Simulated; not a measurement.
# The crystal structure of Ga₅CuSe₈

Ga₅CuSe₈ in the tetragonal space group P4̄2m, with a = 5.368 Å and c = 10.888 Å. This is the relaxed structure, by LDA.

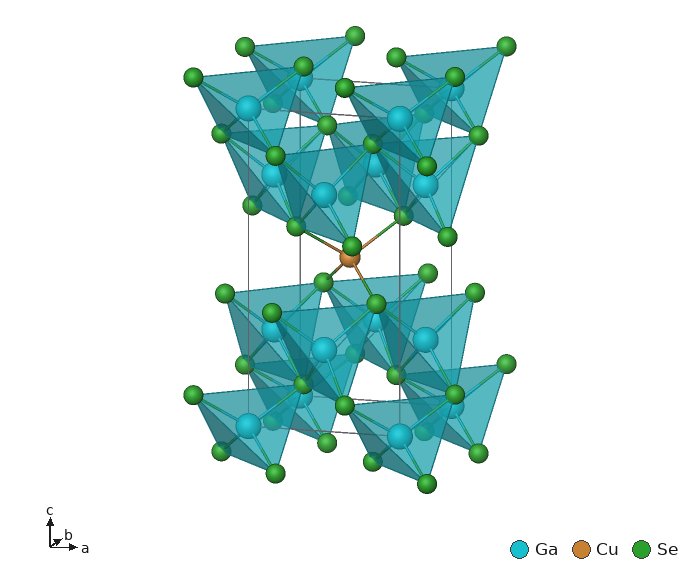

The Ga atoms sit inside the shaded polyhedra. The frame is the conventional cell. Atoms beyond the cell are drawn where they complete the neighbours of those inside.

Around each Ga lie four Se, at the corners of a tetrahedron, 2.37–2.45 Å away. Each Cu has four Se neighbours, 2.36 Å away, at the corners of a distorted tetrahedron. The GaSe₄ tetrahedra share corners with one another. No two CuSe₄ tetrahedra have an atom in common. Taken together, the bonds run through the whole crystal in three dimensions.

The conventional cell holds 1 formula unit in 313.7 Å³, which makes a density of 5.53 g/cm³. The structure is taken as given: this run doesn't tell whether it is the form that the compound takes at room conditions.

Run time: 25 s on 4 threads of AMD EPYC 9R45 (Zen 5), shared host (cell relaxation, LDA, Ga5CuSe8, 14 atoms, k-mesh 5×5×3, cutoff 420 eV).
